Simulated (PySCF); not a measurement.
**Run report: CH3ClO2Si, single-point calculation**

CH3ClO2Si, SMILES ClC1O[SiH2]O1, computed with RPA (PBE)/ANO-RCC-MB, RKS, sfX2C (PySCF 2.14.0).

The geometry comes from this level: PBE0-D4/def2-TZVP.

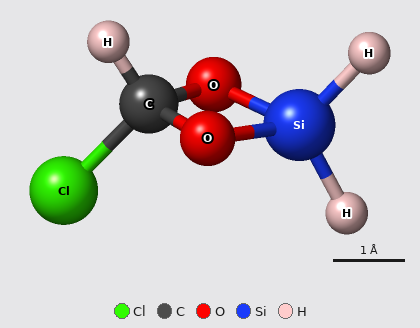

Figure 1. The input geometry (ball-and-stick view, seen at a tilt). Bond lengths as drawn: C–Cl 1.79 Å, C–H 1.09 Å, C–O 1.40 Å, H–Si 1.48 Å and O–Si 1.67 Å.

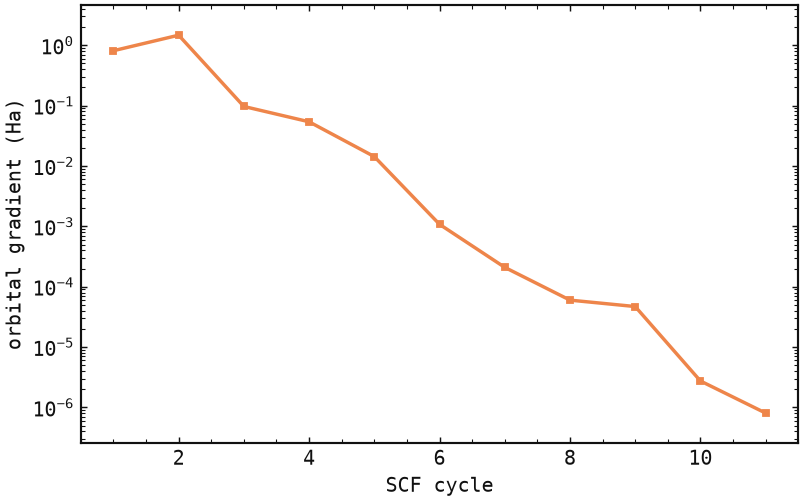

Figure 2. Convergence of the self-consistent field: orbital gradient against the SCF cycle. The residual falls almost steadily, with no more than small rises.

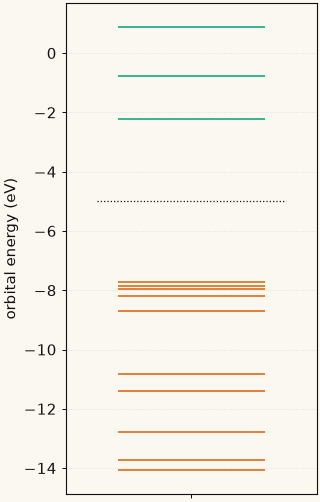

Figure 3. Orbital energies near the frontier (SCF reference); the dotted line parts filled from empty levels, and levels within 0.02 eV of each other stand side by side. Highest filled −7.73 eV, lowest empty −2.22 eV, 5.51 eV apart.

The input and output of the run follow.

## Input (calc.py)
```python
from pyscf import gto, dft
from pyscf.gw.rpa import RPA

molecule = gto.M(
    atom=[
    ('Cl', (-2.195900, 0.509700, 0.974400)),
    ('C', (-0.524200, 0.766600, 0.397600)),
    ('O', (0.378500, -0.100700, 1.032000)),
    ('Si', (0.716100, -0.757900, -0.470600)),
    ('O', (-0.384400, 0.408700, -0.952100)),
    ('H', (-0.298600, 1.817300, 0.580700)),
    ('H', (2.098700, -0.537900, -0.945700)),
    ('H', (0.301900, -2.163000, -0.672100)),
],
    max_memory=1860,
    verbose=4,
    basis='ano-rcc-mb',
)

myscf = dft.RKS(molecule, xc='pbe')
myscf = myscf.x2c()
myscf.conv_tol = 1e-10
myscf.grids.level = 4
myscf.kernel()
if not myscf.converged:
    myscf = myscf.newton().run(myscf.mo_coeff, myscf.mo_occ)

rpa = RPA(myscf, frozen=13)
rpa.kernel()
e_exx = myscf.to_hf().energy_tot(myscf.make_rdm1())
etot = e_exx + rpa.e_corr
print('Final energy', etot)
```

Launch command:
```bash
OMP_NUM_THREADS=1 python calc.py
```

## Log
```
PySCF version 2.14.0

[INPUT] num. atoms = 8
[INPUT] num. electrons = 56
[INPUT] charge = 0
[INPUT] spin (= nelec alpha-beta = 2S) = 0
[INPUT] symmetry False subgroup None
[INPUT] Mole.unit = angstrom
[INPUT] Symbol           X                Y                Z      unit          X                Y                Z       unit  Magmom
[INPUT]  1 Cl    -2.195900000000   0.509700000000   0.974400000000 AA   -4.149649596932   0.963193405691   1.841349135776 Bohr   0.0
[INPUT]  2 C     -0.524200000000   0.766600000000   0.397600000000 AA   -0.990594434497   1.448664047092   0.751355107127 Bohr   0.0
[INPUT]  3 O      0.378500000000  -0.100700000000   1.032000000000 AA    0.715261338148  -0.190295420744   1.950197360551 Bohr   0.0
[INPUT]  4 Si     0.716100000000  -0.757900000000  -0.470600000000 AA    1.353232877801  -1.432223429808  -0.889305114220 Bohr   0.0
[INPUT]  5 O     -0.384400000000   0.408700000000  -0.952100000000 AA   -0.726410722283   0.772331067110  -1.799208243198 Bohr   0.0
[INPUT]  6 H     -0.298600000000   1.817300000000   0.580700000000 AA   -0.564272220795   3.434199286172   1.097363960535 Bohr   0.0
[INPUT]  7 H      2.098700000000  -0.537900000000  -0.945700000000 AA    3.965968217625  -1.016483682404  -1.787113996001 Bohr   0.0
[INPUT]  8 H      0.301900000000  -2.163000000000  -0.672100000000 AA    0.570508317006  -4.087477607434  -1.270084928320 Bohr   0.0

nuclear repulsion = 300.125332664153
number of shells = 13
number of NR pGTOs = 253
number of NR cGTOs = 36
basis = ano-rcc-mb
ecp = {}

******** <class 'pyscf.x2c.sfx2c1e.sfX2C1eRKS'> ********
method = sfX2C1eRKS
initial guess = minao
damping factor = 0
level_shift factor = 0
DIIS = <class 'pyscf.scf.diis.CDIIS'>
diis_start_cycle = 1
diis_space = 8
diis_damp = 0
SCF conv_tol = 1e-10
SCF conv_tol_grad = None
SCF max_cycles = 50
direct_scf = True
direct_scf_tol = 1e-13
XC library pyscf.dft.libxc version 7.0.0
    S. Lehtola, C. Steigemann, M. J.T. Oliveira, and M. A.L. Marques.,  SoftwareX 7, 1–5 (2018)
XC functionals = pbe
    J. P. Perdew, K. Burke, and M. Ernzerhof.,  Phys. Rev. Lett. 77, 3865 (1996)
    J. P. Perdew, K. Burke, and M. Ernzerhof.,  Phys. Rev. Lett. 78, 1396 (1997)
    J. P. Perdew, K. Burke, and M. Ernzerhof.,  Phys. Rev. Lett. 77, 3865 (1996)
    J. P. Perdew, K. Burke, and M. Ernzerhof.,  Phys. Rev. Lett. 78, 1396 (1997)
radial grids:
    Treutler-Ahlrichs [JCP 102, 346 (1995); DOI:10.1063/1.469408] (M4) radial grids

becke partition: Becke, JCP 88, 2547 (1988); DOI:10.1063/1.454033
pruning grids: <function nwchem_prune>
grids dens level: 4
symmetrized grids: False
atomic radii adjust function: <function treutler_atomic_radii_adjust>
small_rho_cutoff = 0

******** <class 'pyscf.x2c.sfx2c1e.SpinFreeX2CHelper'> ********
approx = 1e
xuncontract = 1
Set gradient conv threshold to 1e-05
Initial guess from minao.
tot grids = 189864
init E= -942.496971292145
  HOMO = -0.31539950195001  LUMO = -0.028028884245067  gap/eV = 7.81975
cycle= 1 E= -941.18808240211  delta_E= 1.31  |g|= 0.813  |ddm|= 3.95
  HOMO = -0.157136167027597  LUMO = -0.0789047022548406  gap/eV = 2.12879
cycle= 2 E= -940.740267927138  delta_E= 0.448  |g|= 1.47  |ddm|= 3.65
  HOMO = -0.268028485762356  LUMO = -0.0955590341533818  gap/eV = 4.69313
cycle= 3 E= -941.41472052744  delta_E= -0.674  |g|= 0.0969  |ddm|= 2.52
  HOMO = -0.283442075892424  LUMO = -0.074452457288083  gap/eV = 5.68690
cycle= 4 E= -941.41876837688  delta_E= -0.00405  |g|= 0.054  |ddm|= 0.41
  HOMO = -0.285859363970647  LUMO = -0.0805759127311313  gap/eV = 5.58605
cycle= 5 E= -941.420126274271  delta_E= -0.00136  |g|= 0.0143  |ddm|= 0.143
  HOMO = -0.283886184667981  LUMO = -0.0815117104276431  gap/eV = 5.50689
cycle= 6 E= -941.420212732772  delta_E= -8.65e-05  |g|= 0.00108  |ddm|= 0.0322
  HOMO = -0.284179038848066  LUMO = -0.0814215324164038  gap/eV = 5.51731
cycle= 7 E= -941.420213471481  delta_E= -7.39e-07  |g|= 0.000209  |ddm|= 0.00423
  HOMO = -0.284128710157379  LUMO = -0.0814144161695633  gap/eV = 5.51614
cycle= 8 E= -941.420213497652  delta_E= -2.62e-08  |g|= 5.99e-05  |ddm|= 0.000747
  HOMO = -0.284129279797421  LUMO = -0.0814153811716711  gap/eV = 5.51613
cycle= 9 E= -941.420213498207  delta_E= -5.55e-10  |g|= 4.69e-05  |ddm|= 0.000168
  HOMO = -0.284130427144299  LUMO = -0.081415651781683  gap/eV = 5.51615
cycle= 10 E= -941.420213498889  delta_E= -6.82e-10  |g|= 2.74e-06  |ddm|= 7.85e-05
  HOMO = -0.284130653120398  LUMO = -0.0814154311674737  gap/eV = 5.51616
cycle= 11 E= -941.420213498893  delta_E= -4.09e-12  |g|= 8.05e-07  |ddm|= 9.58e-06
  HOMO = -0.284130515934928  LUMO = -0.0814154126940033  gap/eV = 5.51616
Extra cycle  E= -941.420213498892  delta_E= 4.55e-13  |g|= 1.2e-06  |ddm|= 3.33e-06
converged SCF energy = -941.420213498892
ETB for H: l = 0, exps = 0.055924 * 2^n , n = 0..9
ETB for Cl: l = 0, exps = 0.1195472 * 2^n , n = 0..18
ETB for Cl: l = 1, exps = 0.09935128369497799 * 2^n , n = 0..15
ETB for Cl: l = 2, exps = 0.0825672 * 2^n , n = 0..12
ETB for Si: l = 0, exps = 0.061437 * 2^n , n = 0..18
ETB for Si: l = 1, exps = 0.05358733285208362 * 2^n , n = 0..15
ETB for Si: l = 2, exps = 0.0467406 * 2^n , n = 0..13
ETB for O: l = 0, exps = 0.134166 * 2^n , n = 0..15
ETB for O: l = 1, exps = 0.11002269394993017 * 2^n , n = 0..12
ETB for O: l = 2, exps = 0.090224 * 2^n , n = 0..10
ETB for C: l = 0, exps = 0.06936 * 2^n , n = 0..15
ETB for C: l = 1, exps = 0.09526967450348511 * 2^n , n = 0..12
ETB for C: l = 2, exps = 0.130858 * 2^n , n = 0..10

WARN: Even tempered Gaussians are generated as DF auxbasis for  H O Cl Si C

******** <class 'pyscf.gw.rpa.RPA'> ********
method = RPA
nocc = 15  nmo = 23
frozen orbitals = 13
mem_avail = 1687.34  mem_blk = 0.01  auxlen = 629

WARN: Destination object of to_hf/to_ks method is not an X2C object. Convert dst to X2C object.

******** <class 'pyscf.df.df.DF'> ********
auxbasis = auxmol.basis = {'H': [[0, [np.float64(28.633088), 1]], [0, [np.float64(14.316544), 1]], [0, [np.float64(7.158272), 1]], [0, [np.float64(3.579136), 1]], [0, [np.float64(1.789568), 1]], [0, [np.float64(0.894784), 1]], [0, [np.float64(0.447392), 1]], [0, [np.float64(0.223696), 1]], [0, [np.float64(0.111848), 1]], [0, [np.float64(0.055924), 1]]], 'Cl': [[0, [np.float64(31338.5811968), 1]], [0, [np.float64(15669.2905984), 1]], [0, [np.float64(7834.6452992), 1]], [0, [np.float64(3917.3226496), 1]], [0, [np.float64(1958.6613248), 1]], [0, [np.float64(979.3306624), 1]], [0, [np.float64(489.6653312), 1]], [0, [np.float64(244.8326656), 1]], [0, [np.float64(122.4163328), 1]], [0, [np.float64(61.2081664), 1]], [0, [np.float64(30.6040832), 1]], [0, [np.float64(15.3020416), 1]], [0, [np.float64(7.6510208), 1]], [0, [np.float64(3.8255104), 1]], [0, [np.float64(1.9127552), 1]], [0, [np.float64(0.9563776), 1]], [0, [np.float64(0.4781888), 1]], [0, [np.float64(0.2390944), 1]], [0, [np.float64(0.1195472), 1]], [1, [np.float64(3255.542864117039), 1]], [1, [np.float64(1627.7714320585194), 1]], [1, [np.float64(813.8857160292597), 1]], [1, [np.float64(406.94285801462985), 1]], [1, [np.float64(203.47142900731492), 1]], [1, [np.float64(101.73571450365746), 1]], [1, [np.float64(50.86785725182873), 1]], [1, [np.float64(25.433928625914366), 1]], [1, [np.float64(12.716964312957183), 1]], [1, [np.float64(6.358482156478591), 1]], [1, [np.float64(3.1792410782392957), 1]], [1, [np.float64(1.5896205391196478), 1]], [1, [np.float64(0.7948102695598239), 1]], [1, [np.float64(0.39740513477991196), 1]], [1, [np.float64(0.19870256738995598), 1]], [1, [np.float64(0.09935128369497799), 1]], [2, [np.float64(338.1952512), 1]], [2, [np.float64(169.0976256), 1]], [2, [np.float64(84.5488128), 1]], [2, [np.float64(42.2744064), 1]], [2, [np.float64(21.1372032), 1]], [2, [np.float64(10.5686016), 1]], [2, [np.float64(5.2843008), 1]], [2, [np.float64(2.6421504), 1]], [2, [np.float64(1.3210752), 1]], [2, [np.float64(0.6605376), 1]], [2, [np.float64(0.3302688), 1]], [2, [np.float64(0.1651344), 1]], [2, [np.float64(0.0825672), 1]]], 'Si': [[0, [np.float64(16105.340928), 1]], [0, [np.float64(8052.670464), 1]], [0, [np.float64(4026.335232), 1]], [0, [np.float64(2013.167616), 1]], [0, [np.float64(1006.583808), 1]], [0, [np.float64(503.291904), 1]], [0, [np.float64(251.645952), 1]], [0, [np.float64(125.822976), 1]], [0, [np.float64(62.911488), 1]], [0, [np.float64(31.455744), 1]], [0, [np.float64(15.727872), 1]], [0, [np.float64(7.863936), 1]], [0, [np.float64(3.931968), 1]], [0, [np.float64(1.965984), 1]], [0, [np.float64(0.982992), 1]], [0, [np.float64(0.491496), 1]], [0, [np.float64(0.245748), 1]], [0, [np.float64(0.122874), 1]], [0, [np.float64(0.061437), 1]], [1, [np.float64(1755.949722897076), 1]], [1, [np.float64(877.974861448538), 1]], [1, [np.float64(438.987430724269), 1]], [1, [np.float64(219.4937153621345), 1]], [1, [np.float64(109.74685768106725), 1]], [1, [np.float64(54.87342884053363), 1]], [1, [np.float64(27.436714420266814), 1]], [1, [np.float64(13.718357210133407), 1]], [1, [np.float64(6.859178605066703), 1]], [1, [np.float64(3.4295893025333517), 1]], [1, [np.float64(1.7147946512666759), 1]], [1, [np.float64(0.8573973256333379), 1]], [1, [np.float64(0.42869866281666896), 1]], [1, [np.float64(0.21434933140833448), 1]], [1, [np.float64(0.10717466570416724), 1]], [1, [np.float64(0.05358733285208362), 1]], [2, [np.float64(382.8989952), 1]], [2, [np.float64(191.4494976), 1]], [2, [np.float64(95.7247488), 1]], [2, [np.float64(47.8623744), 1]], [2, [np.float64(23.9311872), 1]], [2, [np.float64(11.9655936), 1]], [2, [np.float64(5.9827968), 1]], [2, [np.float64(2.9913984), 1]], [2, [np.float64(1.4956992), 1]], [2, [np.float64(0.7478496), 1]], [2, [np.float64(0.3739248), 1]], [2, [np.float64(0.1869624), 1]], [2, [np.float64(0.0934812), 1]], [2, [np.float64(0.0467406), 1]]], 'O': [[0, [np.float64(4396.351488), 1]], [0, [np.float64(2198.175744), 1]], [0, [np.float64(1099.087872), 1]], [0, [np.float64(549.543936), 1]], [0, [np.float64(274.771968), 1]], [0, [np.float64(137.385984), 1]], [0, [np.float64(68.692992), 1]], [0, [np.float64(34.346496), 1]], [0, [np.float64(17.173248), 1]], [0, [np.float64(8.586624), 1]], [0, [np.float64(4.293312), 1]], [0, [np.float64(2.146656), 1]], [0, [np.float64(1.073328), 1]], [0, [np.float64(0.536664), 1]], [0, [np.float64(0.268332), 1]], [0, [np.float64(0.134166), 1]], [1, [np.float64(450.65295441891396), 1]], [1, [np.float64(225.32647720945698), 1]], [1, [np.float64(112.66323860472849), 1]], [1, [np.float64(56.331619302364246), 1]], [1, [np.float64(28.165809651182123), 1]], [1, [np.float64(14.082904825591061), 1]], [1, [np.float64(7.041452412795531), 1]], [1, [np.float64(3.5207262063977653), 1]], [1, [np.float64(1.7603631031988827), 1]], [1, [np.float64(0.8801815515994413), 1]], [1, [np.float64(0.44009077579972067), 1]], [1, [np.float64(0.22004538789986033), 1]], [1, [np.float64(0.11002269394993017), 1]], [2, [np.float64(92.389376), 1]], [2, [np.float64(46.194688), 1]], [2, [np.float64(23.097344), 1]], [2, [np.float64(11.548672), 1]], [2, [np.float64(5.774336), 1]], [2, [np.float64(2.887168), 1]], [2, [np.float64(1.443584), 1]], [2, [np.float64(0.721792), 1]], [2, [np.float64(0.360896), 1]], [2, [np.float64(0.180448), 1]], [2, [np.float64(0.090224), 1]]], 'C': [[0, [np.float64(2272.78848), 1]], [0, [np.float64(1136.39424), 1]], [0, [np.float64(568.19712), 1]], [0, [np.float64(284.09856), 1]], [0, [np.float64(142.04928), 1]], [0, [np.float64(71.02464), 1]], [0, [np.float64(35.51232), 1]], [0, [np.float64(17.75616), 1]], [0, [np.float64(8.87808), 1]], [0, [np.float64(4.43904), 1]], [0, [np.float64(2.21952), 1]], [0, [np.float64(1.10976), 1]], [0, [np.float64(0.55488), 1]], [0, [np.float64(0.27744), 1]], [0, [np.float64(0.13872), 1]], [0, [np.float64(0.06936), 1]], [1, [np.float64(390.224586766275), 1]], [1, [np.float64(195.1122933831375), 1]], [1, [np.float64(97.55614669156876), 1]], [1, [np.float64(48.77807334578438), 1]], [1, [np.float64(24.38903667289219), 1]], [1, [np.float64(12.194518336446095), 1]], [1, [np.float64(6.097259168223047), 1]], [1, [np.float64(3.0486295841115236), 1]], [1, [np.float64(1.5243147920557618), 1]], [1, [np.float64(0.7621573960278809), 1]], [1, [np.float64(0.38107869801394045), 1]], [1, [np.float64(0.19053934900697023), 1]], [1, [np.float64(0.09526967450348511), 1]], [2, [np.float64(133.998592), 1]], [2, [np.float64(66.999296), 1]], [2, [np.float64(33.499648), 1]], [2, [np.float64(16.749824), 1]], [2, [np.float64(8.374912), 1]], [2, [np.float64(4.187456), 1]], [2, [np.float64(2.093728), 1]], [2, [np.float64(1.046864), 1]], [2, [np.float64(0.523432), 1]], [2, [np.float64(0.261716), 1]], [2, [np.float64(0.130858), 1]]]}
Lowest orbital energy difference:  2.0272e-01
E(RPA) = -939.904046433357  E_corr = -0.342321440720219  E_hf = -939.561724992636

WARN: Destination object of to_hf/to_ks method is not an X2C object. Convert dst to X2C object.

Final energy -939.9074638760057
```

## Key numbers

- outcome: converged
- total energy: −939.907464 hartree
- SCF energy: −941.420213 hartree
- correlation energy: −0.342321 hartree
- basis functions: 36
- HOMO of the SCF reference: −7.73 eV
- LUMO of the SCF reference: −2.22 eV
- hardware: 1 thread of Arm Neoverse V1, 24 GiB of memory available, shared host
- wall time: 15 s
- peak memory: 0.28 GiB
